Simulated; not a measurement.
# BeSe+ (quartet): PBE0, B3LYP, r2SCAN0 over a scan of the distance Se1–Be2, cc-pVDZ, part 2 of 3

Gaussian basis; cc-pVDZ, all electrons in the functionals.

## 12. PBE0, 7.806 Å

in.yaml reads:

```yaml
crystal:
  periodic: [false, false, false]
  atoms:
    - {symbol: Se, position_ang: [0.000000, 0.000000, 0.000000]}
    - {symbol: Be, position_ang: [0.000000, 0.000000, 7.806000]}
basis:
  gaussian: {orbitals: cc-pVDZ}
total_charge: 1
magnetization: {spin_polarized: true, initial_magnetization: 3}
hamiltonian: {xc: {name: PBE0}}
output: {forces: true, orbitals: {seedname: orbitals}}
```

Launch:

```
$ dft run in.yaml --threads 1 --pin off --events-out ev --progress --plain --max-ram 2393MiB
```

Log, cut to the lines that bear on the results:

```text
Functional definition: PBE0
  name "PBE0"
  cite "Adamo & Barone, J. Chem. Phys. 110, 6158 (1999) doi:10.1063/1.478522"
  cite "Perdew, Burke & Ernzerhof, Phys. Rev. Lett. 77, 3865 (1996) doi:10.1103/PhysRevLett.77.3865"
  parent pbe
[...]
456 factors; integrals over basis functions are off by at most 1.7e-4 eV
[...]
mean field -65729.32457005 eV, -2415.5081250128 hartree, gradient 4.9e-6 eV, S^2 3.752293; 9 other end points of the search recorded, 0 dependent functions left out
[...]
reference -65729.32460069 eV, -2415.5081261390 hartree; 20, 17 occupied and 21, 24 virtual orbitals, 456 factors
Total energy: -65729.32460069 eV, -2415.5081261390 hartree
Atom 0 at     0.000000     0.000000     0.000000 Å, force     0.000000    -0.000000    -0.036021 eV/Å
Atom 1 at     0.000000     0.000000     7.806000 Å, force     0.000000    -0.000000     0.036021 eV/Å
Dipole moment:    -0.000000    -0.000000     3.680127 e Å
```

Run time: 4.9 s. Hardware: 1 thread of AMD EPYC 7B13, shared host.

From the report: ⟨S²⟩ of the determinant 3.752 (pure quartet: 3.75).

From 2.340 Å: +1.381 eV.

Orbitals, density, ELF and potential are computed afterwards from the orbital file.

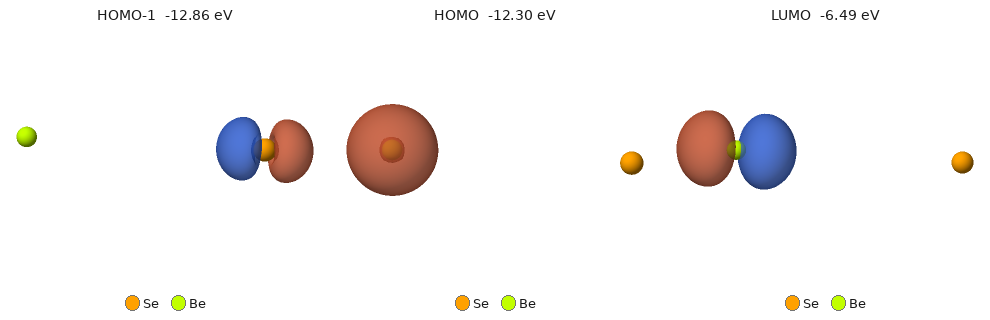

Frontier orbitals at PBE0/cc-pVDZ (alpha spin); each surface holds 70 % of the orbital's density, blue and red mark the sign.

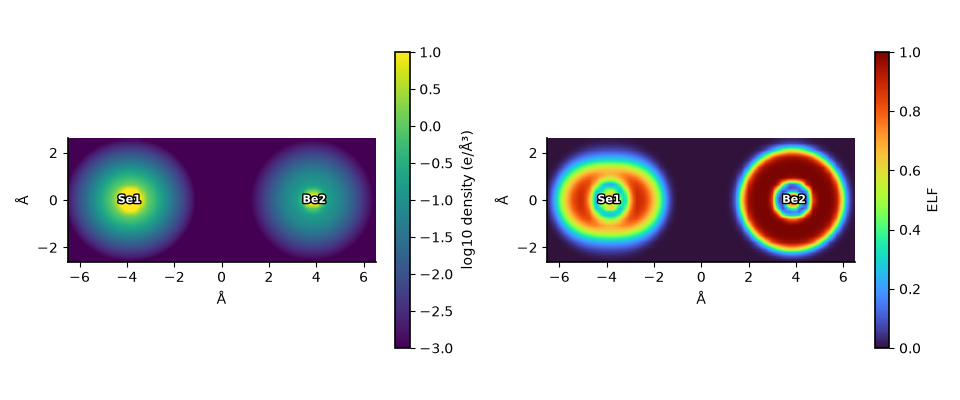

Density (left) and ELF (right) in a plane through or near 2 of the atoms.

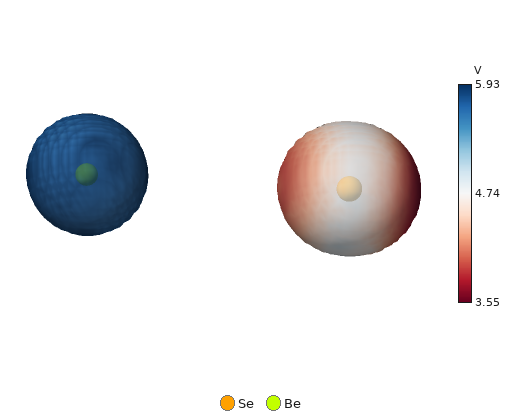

The potential that a unit positive charge feels on the 0.002 e/bohr³ surface, from 3.55 V near Se1 to 5.93 V near Be2.

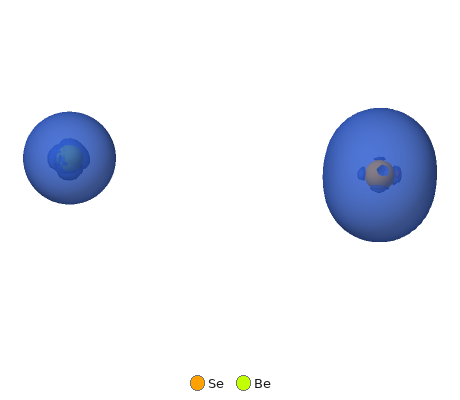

Spin density at ±0.03 e/Å³ (alpha excess blue, beta excess red).

## 13. B3LYP, 1.897 Å

in.yaml reads:

```yaml
crystal:
  periodic: [false, false, false]
  atoms:
    - {symbol: Se, position_ang: [0.000000, 0.000000, 0.000000]}
    - {symbol: Be, position_ang: [0.000000, 0.000000, 1.897000]}
basis:
  gaussian: {orbitals: cc-pVDZ}
total_charge: 1
magnetization: {spin_polarized: true, initial_magnetization: 3}
hamiltonian: {xc: {name: B3LYP}}
```

Same command.

Log, cut to the lines that bear on the results:

```text
Functional definition: B3LYP
  name "B3LYP"
  cite "Stephens, Devlin, Chabalowski & Frisch, J. Phys. Chem. 98, 11623 (1994) doi:10.1021/j100096a001"
  cite "Becke, Phys. Rev. A 38, 3098 (1988) doi:10.1103/PhysRevA.38.3098"
  cite "Lee, Yang & Parr, Phys. Rev. B 37, 785 (1988) doi:10.1103/PhysRevB.37.785"
  cite "Vosko, Wilk & Nusair, Can. J. Phys. 58, 1200 (1980) doi:10.1139/p80-159"
[...]
458 factors; integrals over basis functions are off by at most 9.6e-4 eV
[...]
mean field -65739.32757523 eV, -2415.8757286730 hartree, gradient 8.1e-5 eV, S^2 3.752068; 0 other end points of the search recorded, 0 dependent functions left out
reference -65739.32775036 eV, -2415.8757351090 hartree; 20, 17 occupied and 21, 24 virtual orbitals, 458 factors
Total energy: -65739.32775036 eV, -2415.8757351090 hartree
```

It took 1.1 s on 1 thread of AMD EPYC 7B13, shared host.

From the report: ⟨S²⟩ of the determinant 3.752 (pure quartet: 3.75).

## 14. B3LYP, 2.097 Å

Changes to in.yaml since step 13:

```diff
@@ -4,3 +4,3 @@
     - {symbol: Se, position_ang: [0.000000, 0.000000, 0.000000]}
-    - {symbol: Be, position_ang: [0.000000, 0.000000, 1.897000]}
+    - {symbol: Be, position_ang: [0.000000, 0.000000, 2.097000]}
 basis:
```

Same command.

Log, cut to the lines that bear on the results:

```text
Functional definition: B3LYP
  name "B3LYP"
  cite "Stephens, Devlin, Chabalowski & Frisch, J. Phys. Chem. 98, 11623 (1994) doi:10.1021/j100096a001"
  cite "Becke, Phys. Rev. A 38, 3098 (1988) doi:10.1103/PhysRevA.38.3098"
  cite "Lee, Yang & Parr, Phys. Rev. B 37, 785 (1988) doi:10.1103/PhysRevB.37.785"
  cite "Vosko, Wilk & Nusair, Can. J. Phys. 58, 1200 (1980) doi:10.1139/p80-159"
[...]
458 factors; integrals over basis functions are off by at most 7.6e-4 eV
[...]
mean field -65739.99753374 eV, -2415.9003491942 hartree, gradient 1.0e-5 eV, S^2 3.752709; 0 other end points of the search recorded, 0 dependent functions left out
reference -65739.99770900 eV, -2415.9003556347 hartree; 20, 17 occupied and 21, 24 virtual orbitals, 458 factors
Total energy: -65739.99770900 eV, -2415.9003556347 hartree
```

It took 1.3 s on 1 thread of AMD EPYC 7B13, shared host.

From the report: ⟨S²⟩ of the determinant 3.753 (pure quartet: 3.75).

## 15. B3LYP, 2.340 Å

Changes to in.yaml since step 14:

```diff
@@ -4,3 +4,3 @@
     - {symbol: Se, position_ang: [0.000000, 0.000000, 0.000000]}
-    - {symbol: Be, position_ang: [0.000000, 0.000000, 2.097000]}
+    - {symbol: Be, position_ang: [0.000000, 0.000000, 2.339800]}
 basis:
```

The command is unchanged.

Log, cut to the lines that bear on the results:

```text
Functional definition: B3LYP
  name "B3LYP"
  cite "Stephens, Devlin, Chabalowski & Frisch, J. Phys. Chem. 98, 11623 (1994) doi:10.1021/j100096a001"
  cite "Becke, Phys. Rev. A 38, 3098 (1988) doi:10.1103/PhysRevA.38.3098"
  cite "Lee, Yang & Parr, Phys. Rev. B 37, 785 (1988) doi:10.1103/PhysRevB.37.785"
  cite "Vosko, Wilk & Nusair, Can. J. Phys. 58, 1200 (1980) doi:10.1139/p80-159"
[...]
459 factors; integrals over basis functions are off by at most 9.0e-4 eV
[...]
mean field -65740.18714139 eV, -2415.9073171468 hartree, gradient 5.0e-5 eV, S^2 3.754376; 0 other end points of the search recorded, 0 dependent functions left out
reference -65740.18731973 eV, -2415.9073237005 hartree; 20, 17 occupied and 21, 24 virtual orbitals, 459 factors
Total energy: -65740.18731973 eV, -2415.9073237005 hartree
```

Wall time 1.1 s (1 thread of AMD EPYC 7B13, shared host).

From the report: ⟨S²⟩ of the determinant 3.754 (pure quartet: 3.75).

## 16. B3LYP, 2.560 Å

Changes to in.yaml since step 15:

```diff
@@ -4,3 +4,3 @@
     - {symbol: Se, position_ang: [0.000000, 0.000000, 0.000000]}
-    - {symbol: Be, position_ang: [0.000000, 0.000000, 2.339800]}
+    - {symbol: Be, position_ang: [0.000000, 0.000000, 2.560000]}
 basis:
```

Same command.

Log, cut to the lines that bear on the results:

```text
Functional definition: B3LYP
  name "B3LYP"
  cite "Stephens, Devlin, Chabalowski & Frisch, J. Phys. Chem. 98, 11623 (1994) doi:10.1021/j100096a001"
  cite "Becke, Phys. Rev. A 38, 3098 (1988) doi:10.1103/PhysRevA.38.3098"
  cite "Lee, Yang & Parr, Phys. Rev. B 37, 785 (1988) doi:10.1103/PhysRevB.37.785"
  cite "Vosko, Wilk & Nusair, Can. J. Phys. 58, 1200 (1980) doi:10.1139/p80-159"
[...]
456 factors; integrals over basis functions are off by at most 1.1e-3 eV
[...]
mean field -65740.10817445 eV, -2415.9044151654 hartree, gradient 1.8e-5 eV, S^2 3.756965; 0 other end points of the search recorded, 0 dependent functions left out
reference -65740.10835834 eV, -2415.9044219232 hartree; 20, 17 occupied and 21, 24 virtual orbitals, 456 factors
Total energy: -65740.10835834 eV, -2415.9044219232 hartree
```

Wall time 1.1 s (1 thread of AMD EPYC 7B13, shared host).

From the report: ⟨S²⟩ of the determinant 3.757 (pure quartet: 3.75).

From 2.340 Å: +0.079 eV.

## 17. B3LYP, 2.793 Å

Changes to in.yaml since step 16:

```diff
@@ -4,3 +4,3 @@
     - {symbol: Se, position_ang: [0.000000, 0.000000, 0.000000]}
-    - {symbol: Be, position_ang: [0.000000, 0.000000, 2.560000]}
+    - {symbol: Be, position_ang: [0.000000, 0.000000, 2.793000]}
 basis:
```

Same command.

Log, cut to the lines that bear on the results:

```text
Functional definition: B3LYP
  name "B3LYP"
  cite "Stephens, Devlin, Chabalowski & Frisch, J. Phys. Chem. 98, 11623 (1994) doi:10.1021/j100096a001"
  cite "Becke, Phys. Rev. A 38, 3098 (1988) doi:10.1103/PhysRevA.38.3098"
  cite "Lee, Yang & Parr, Phys. Rev. B 37, 785 (1988) doi:10.1103/PhysRevB.37.785"
  cite "Vosko, Wilk & Nusair, Can. J. Phys. 58, 1200 (1980) doi:10.1139/p80-159"
[...]
456 factors; integrals over basis functions are off by at most 9.9e-4 eV
[...]
mean field -65739.93163212 eV, -2415.8979273544 hartree, gradient 1.9e-5 eV, S^2 3.760746; 1 other end points of the search recorded, 0 dependent functions left out
reference -65739.93182238 eV, -2415.8979343461 hartree; 20, 17 occupied and 21, 24 virtual orbitals, 456 factors
Total energy: -65739.93182238 eV, -2415.8979343461 hartree
```

Run time: 1.1 s. Hardware: 1 thread of AMD EPYC 7B13, shared host.

From the report: ⟨S²⟩ of the determinant 3.761 (pure quartet: 3.75).

From 2.340 Å: +0.255 eV.

## 18. B3LYP, 3.306 Å

Changes to in.yaml since step 17:

```diff
@@ -4,3 +4,3 @@
     - {symbol: Se, position_ang: [0.000000, 0.000000, 0.000000]}
-    - {symbol: Be, position_ang: [0.000000, 0.000000, 2.793000]}
+    - {symbol: Be, position_ang: [0.000000, 0.000000, 3.306000]}
 basis:
```

Launched as before.

Log, cut to the lines that bear on the results:

```text
Functional definition: B3LYP
  name "B3LYP"
  cite "Stephens, Devlin, Chabalowski & Frisch, J. Phys. Chem. 98, 11623 (1994) doi:10.1021/j100096a001"
  cite "Becke, Phys. Rev. A 38, 3098 (1988) doi:10.1103/PhysRevA.38.3098"
  cite "Lee, Yang & Parr, Phys. Rev. B 37, 785 (1988) doi:10.1103/PhysRevB.37.785"
  cite "Vosko, Wilk & Nusair, Can. J. Phys. 58, 1200 (1980) doi:10.1139/p80-159"
[...]
456 factors; integrals over basis functions are off by at most 6.9e-4 eV
[...]
mean field -65739.51433769 eV, -2415.8825920667 hartree, gradient 1.0e-5 eV, S^2 3.768781; 1 other end points of the search recorded, 0 dependent functions left out
reference -65739.51453691 eV, -2415.8825993880 hartree; 20, 17 occupied and 21, 24 virtual orbitals, 456 factors
Total energy: -65739.51453691 eV, -2415.8825993880 hartree
```

It took 1.2 s on 1 thread of AMD EPYC 7B13, shared host.

From the report: ⟨S²⟩ of the determinant 3.769 (pure quartet: 3.75).

From 2.340 Å: +0.673 eV.

## 19. B3LYP, 3.704 Å

Changes to in.yaml since step 18:

```diff
@@ -4,3 +4,3 @@
     - {symbol: Se, position_ang: [0.000000, 0.000000, 0.000000]}
-    - {symbol: Be, position_ang: [0.000000, 0.000000, 3.306000]}
+    - {symbol: Be, position_ang: [0.000000, 0.000000, 3.704000]}
 basis:
```

Same command.

Log, cut to the lines that bear on the results:

```text
Functional definition: B3LYP
  name "B3LYP"
  cite "Stephens, Devlin, Chabalowski & Frisch, J. Phys. Chem. 98, 11623 (1994) doi:10.1021/j100096a001"
  cite "Becke, Phys. Rev. A 38, 3098 (1988) doi:10.1103/PhysRevA.38.3098"
  cite "Lee, Yang & Parr, Phys. Rev. B 37, 785 (1988) doi:10.1103/PhysRevB.37.785"
  cite "Vosko, Wilk & Nusair, Can. J. Phys. 58, 1200 (1980) doi:10.1139/p80-159"
[...]
456 factors; integrals over basis functions are off by at most 3.4e-4 eV
[...]
mean field -65739.27363143 eV, -2415.8737462750 hartree, gradient 3.5e-5 eV, S^2 3.768686; 1 other end points of the search recorded, 0 dependent functions left out
reference -65739.27383407 eV, -2415.8737537217 hartree; 20, 17 occupied and 21, 24 virtual orbitals, 456 factors
Total energy: -65739.27383407 eV, -2415.8737537217 hartree
```

Run time: 1.3 s. Hardware: 1 thread of AMD EPYC 7B13, shared host.

From the report: ⟨S²⟩ of the determinant 3.769 (pure quartet: 3.75).

From 2.340 Å: +0.913 eV.

## 20. B3LYP, 4.281 Å

Changes to in.yaml since step 19:

```diff
@@ -4,3 +4,3 @@
     - {symbol: Se, position_ang: [0.000000, 0.000000, 0.000000]}
-    - {symbol: Be, position_ang: [0.000000, 0.000000, 3.704000]}
+    - {symbol: Be, position_ang: [0.000000, 0.000000, 4.281000]}
 basis:
```

The command is unchanged.

Log, cut to the lines that bear on the results:

```text
Functional definition: B3LYP
  name "B3LYP"
  cite "Stephens, Devlin, Chabalowski & Frisch, J. Phys. Chem. 98, 11623 (1994) doi:10.1021/j100096a001"
  cite "Becke, Phys. Rev. A 38, 3098 (1988) doi:10.1103/PhysRevA.38.3098"
  cite "Lee, Yang & Parr, Phys. Rev. B 37, 785 (1988) doi:10.1103/PhysRevB.37.785"
  cite "Vosko, Wilk & Nusair, Can. J. Phys. 58, 1200 (1980) doi:10.1139/p80-159"
[...]
456 factors; integrals over basis functions are off by at most 2.3e-4 eV
[...]
mean field -65739.06808520 eV, -2415.8661925902 hartree, gradient 1.4e-5 eV, S^2 3.761807; 7 other end points of the search recorded, 0 dependent functions left out
reference -65739.06829471 eV, -2415.8662002898 hartree; 20, 17 occupied and 21, 24 virtual orbitals, 456 factors
Total energy: -65739.06829471 eV, -2415.8662002898 hartree
```

Wall time 4.2 s (1 thread of AMD EPYC 7B13, shared host).

From the report: ⟨S²⟩ of the determinant 3.762 (pure quartet: 3.75).

From 2.340 Å: +1.119 eV.

## 21. B3LYP, 5.231 Å

Changes to in.yaml since step 20:

```diff
@@ -4,3 +4,3 @@
     - {symbol: Se, position_ang: [0.000000, 0.000000, 0.000000]}
-    - {symbol: Be, position_ang: [0.000000, 0.000000, 4.281000]}
+    - {symbol: Be, position_ang: [0.000000, 0.000000, 5.231000]}
 basis:
```

Same command.

Log, cut to the lines that bear on the results:

```text
Functional definition: B3LYP
  name "B3LYP"
  cite "Stephens, Devlin, Chabalowski & Frisch, J. Phys. Chem. 98, 11623 (1994) doi:10.1021/j100096a001"
  cite "Becke, Phys. Rev. A 38, 3098 (1988) doi:10.1103/PhysRevA.38.3098"
  cite "Lee, Yang & Parr, Phys. Rev. B 37, 785 (1988) doi:10.1103/PhysRevB.37.785"
  cite "Vosko, Wilk & Nusair, Can. J. Phys. 58, 1200 (1980) doi:10.1139/p80-159"
[...]
456 factors; integrals over basis functions are off by at most 3.3e-4 eV
[...]
mean field -65738.95899282 eV, -2415.8621835193 hartree, gradient 1.0e-5 eV, S^2 3.754356; 8 other end points of the search recorded, 0 dependent functions left out
reference -65738.95921450 eV, -2415.8621916657 hartree; 20, 17 occupied and 21, 24 virtual orbitals, 456 factors
Total energy: -65738.95921450 eV, -2415.8621916657 hartree
```

Wall time 4.6 s (1 thread of AMD EPYC 7B13, shared host).

From the report: ⟨S²⟩ of the determinant 3.754 (pure quartet: 3.75).

From 2.340 Å: +1.228 eV.

## 22. B3LYP, 6.468 Å

Changes to in.yaml since step 21:

```diff
@@ -4,3 +4,3 @@
     - {symbol: Se, position_ang: [0.000000, 0.000000, 0.000000]}
-    - {symbol: Be, position_ang: [0.000000, 0.000000, 5.231000]}
+    - {symbol: Be, position_ang: [0.000000, 0.000000, 6.468000]}
 basis:
```

Launched as before.

Log, cut to the lines that bear on the results:

```text
Functional definition: B3LYP
  name "B3LYP"
  cite "Stephens, Devlin, Chabalowski & Frisch, J. Phys. Chem. 98, 11623 (1994) doi:10.1021/j100096a001"
  cite "Becke, Phys. Rev. A 38, 3098 (1988) doi:10.1103/PhysRevA.38.3098"
  cite "Lee, Yang & Parr, Phys. Rev. B 37, 785 (1988) doi:10.1103/PhysRevB.37.785"
  cite "Vosko, Wilk & Nusair, Can. J. Phys. 58, 1200 (1980) doi:10.1139/p80-159"
[...]
456 factors; integrals over basis functions are off by at most 1.7e-4 eV
[...]
mean field -65738.97812693 eV, -2415.8628866849 hartree, gradient 2.6e-6 eV, S^2 3.752358; 8 other end points of the search recorded, 0 dependent functions left out
reference -65738.97837457 eV, -2415.8628957855 hartree; 20, 17 occupied and 21, 24 virtual orbitals, 456 factors
Total energy: -65738.97837457 eV, -2415.8628957855 hartree
```

Wall time 4.6 s (1 thread of AMD EPYC 7B13, shared host).

From the report: ⟨S²⟩ of the determinant 3.752 (pure quartet: 3.75).

From 2.340 Å: +1.209 eV.

## 23. B3LYP, 7.806 Å

Changes to in.yaml since step 22:

```diff
@@ -4,3 +4,3 @@
     - {symbol: Se, position_ang: [0.000000, 0.000000, 0.000000]}
-    - {symbol: Be, position_ang: [0.000000, 0.000000, 6.468000]}
+    - {symbol: Be, position_ang: [0.000000, 0.000000, 7.806000]}
 basis:
```

Launched as before.

Log, cut to the lines that bear on the results:

```text
Functional definition: B3LYP
  name "B3LYP"
  cite "Stephens, Devlin, Chabalowski & Frisch, J. Phys. Chem. 98, 11623 (1994) doi:10.1021/j100096a001"
  cite "Becke, Phys. Rev. A 38, 3098 (1988) doi:10.1103/PhysRevA.38.3098"
  cite "Lee, Yang & Parr, Phys. Rev. B 37, 785 (1988) doi:10.1103/PhysRevB.37.785"
  cite "Vosko, Wilk & Nusair, Can. J. Phys. 58, 1200 (1980) doi:10.1139/p80-159"
[...]
456 factors; integrals over basis functions are off by at most 1.7e-4 eV
[...]
mean field -65739.03252815 eV, -2415.8648858929 hartree, gradient 9.5e-6 eV, S^2 3.752081; 7 other end points of the search recorded, 0 dependent functions left out
reference -65739.03278364 eV, -2415.8648952818 hartree; 20, 17 occupied and 21, 24 virtual orbitals, 456 factors
Total energy: -65739.03278364 eV, -2415.8648952818 hartree
```

Wall time 4.2 s (1 thread of AMD EPYC 7B13, shared host).

From the report: ⟨S²⟩ of the determinant 3.752 (pure quartet: 3.75).

From 2.340 Å: +1.155 eV.

## 24. r2SCAN0, 1.897 Å

in.yaml reads:

```yaml
crystal:
  periodic: [false, false, false]
  atoms:
    - {symbol: Se, position_ang: [0.000000, 0.000000, 0.000000]}
    - {symbol: Be, position_ang: [0.000000, 0.000000, 1.897000]}
basis:
  gaussian: {orbitals: cc-pVDZ}
total_charge: 1
magnetization: {spin_polarized: true, initial_magnetization: 3}
hamiltonian: {xc: {name: r2SCAN0}}
```

Launched as before.

Log, cut to the lines that bear on the results:

```text
Functional definition: r2SCAN0
  name "r2SCAN0"
  cite "Bursch, Neugebauer, Ehlert & Grimme, J. Chem. Phys. 156, 134105 (2022) doi:10.1063/5.0086040"
  cite "Furness, Kaplan, Ning, Perdew & Sun, J. Phys. Chem. Lett. 11, 8208 (2020) doi:10.1021/acs.jpclett.0c02405"
  cite "Furness, Kaplan, Ning, Perdew & Sun, J. Phys. Chem. Lett. 11, 9248 (2020) doi:10.1021/acs.jpclett.0c03077"
  parent r2scan
[...]
458 factors; integrals over basis functions are off by at most 9.6e-4 eV
[...]
mean field -65737.59576851 eV, -2415.8120859499 hartree, gradient 7.8e-5 eV, S^2 3.755000; 0 other end points of the search recorded, 0 dependent functions left out
reference -65737.59577904 eV, -2415.8120863368 hartree; 20, 17 occupied and 21, 24 virtual orbitals, 458 factors
Total energy: -65737.59577904 eV, -2415.8120863368 hartree
```

Wall time 2.1 s (1 thread of AMD EPYC 7B13, shared host).

From the report: ⟨S²⟩ of the determinant 3.755 (pure quartet: 3.75).

## 25. r2SCAN0, 2.097 Å

Changes to in.yaml since step 24:

```diff
@@ -4,3 +4,3 @@
     - {symbol: Se, position_ang: [0.000000, 0.000000, 0.000000]}
-    - {symbol: Be, position_ang: [0.000000, 0.000000, 1.897000]}
+    - {symbol: Be, position_ang: [0.000000, 0.000000, 2.097000]}
 basis:
```

The command is unchanged.

Log, cut to the lines that bear on the results:

```text
Functional definition: r2SCAN0
  name "r2SCAN0"
  cite "Bursch, Neugebauer, Ehlert & Grimme, J. Chem. Phys. 156, 134105 (2022) doi:10.1063/5.0086040"
  cite "Furness, Kaplan, Ning, Perdew & Sun, J. Phys. Chem. Lett. 11, 8208 (2020) doi:10.1021/acs.jpclett.0c02405"
  cite "Furness, Kaplan, Ning, Perdew & Sun, J. Phys. Chem. Lett. 11, 9248 (2020) doi:10.1021/acs.jpclett.0c03077"
  parent r2scan
[...]
458 factors; integrals over basis functions are off by at most 7.6e-4 eV
[...]
mean field -65738.25787453 eV, -2415.8364178975 hartree, gradient 3.0e-5 eV, S^2 3.756139; 0 other end points of the search recorded, 0 dependent functions left out
reference -65738.25788471 eV, -2415.8364182713 hartree; 20, 17 occupied and 21, 24 virtual orbitals, 458 factors
Total energy: -65738.25788471 eV, -2415.8364182713 hartree
```

Run time: 2.1 s. Hardware: 1 thread of AMD EPYC 7B13, shared host.

From the report: ⟨S²⟩ of the determinant 3.756 (pure quartet: 3.75).

## 26. r2SCAN0, 2.340 Å

Changes to in.yaml since step 25:

```diff
@@ -4,3 +4,3 @@
     - {symbol: Se, position_ang: [0.000000, 0.000000, 0.000000]}
-    - {symbol: Be, position_ang: [0.000000, 0.000000, 2.097000]}
+    - {symbol: Be, position_ang: [0.000000, 0.000000, 2.339800]}
 basis:
```

The command is unchanged.

Log, cut to the lines that bear on the results:

```text
Functional definition: r2SCAN0
  name "r2SCAN0"
  cite "Bursch, Neugebauer, Ehlert & Grimme, J. Chem. Phys. 156, 134105 (2022) doi:10.1063/5.0086040"
  cite "Furness, Kaplan, Ning, Perdew & Sun, J. Phys. Chem. Lett. 11, 8208 (2020) doi:10.1021/acs.jpclett.0c02405"
  cite "Furness, Kaplan, Ning, Perdew & Sun, J. Phys. Chem. Lett. 11, 9248 (2020) doi:10.1021/acs.jpclett.0c03077"
  parent r2scan
[...]
459 factors; integrals over basis functions are off by at most 9.0e-4 eV
[...]
mean field -65738.43168879 eV, -2415.8428054536 hartree, gradient 7.5e-5 eV, S^2 3.758804; 0 other end points of the search recorded, 0 dependent functions left out
reference -65738.43169894 eV, -2415.8428058267 hartree; 20, 17 occupied and 21, 24 virtual orbitals, 459 factors
Total energy: -65738.43169894 eV, -2415.8428058267 hartree
```

Run time: 2.1 s. Hardware: 1 thread of AMD EPYC 7B13, shared host.

From the report: ⟨S²⟩ of the determinant 3.759 (pure quartet: 3.75).

## 27. r2SCAN0, 2.560 Å

Changes to in.yaml since step 26:

```diff
@@ -4,3 +4,3 @@
     - {symbol: Se, position_ang: [0.000000, 0.000000, 0.000000]}
-    - {symbol: Be, position_ang: [0.000000, 0.000000, 2.339800]}
+    - {symbol: Be, position_ang: [0.000000, 0.000000, 2.560000]}
 basis:
```

Launched as before.

Log, cut to the lines that bear on the results:

```text
Functional definition: r2SCAN0
  name "r2SCAN0"
  cite "Bursch, Neugebauer, Ehlert & Grimme, J. Chem. Phys. 156, 134105 (2022) doi:10.1063/5.0086040"
  cite "Furness, Kaplan, Ning, Perdew & Sun, J. Phys. Chem. Lett. 11, 8208 (2020) doi:10.1021/acs.jpclett.0c02405"
  cite "Furness, Kaplan, Ning, Perdew & Sun, J. Phys. Chem. Lett. 11, 9248 (2020) doi:10.1021/acs.jpclett.0c03077"
  parent r2scan
[...]
456 factors; integrals over basis functions are off by at most 1.1e-3 eV
[...]
mean field -65738.33676427 eV, -2415.8393170417 hartree, gradient 2.1e-5 eV, S^2 3.762452; 0 other end points of the search recorded, 0 dependent functions left out
reference -65738.33677464 eV, -2415.8393174231 hartree; 20, 17 occupied and 21, 24 virtual orbitals, 456 factors
Total energy: -65738.33677464 eV, -2415.8393174231 hartree
```

Run time: 2.2 s. Hardware: 1 thread of AMD EPYC 7B13, shared host.

From the report: ⟨S²⟩ of the determinant 3.762 (pure quartet: 3.75).

From 2.340 Å: +0.095 eV.

(Part 2 of 3 ends here.)
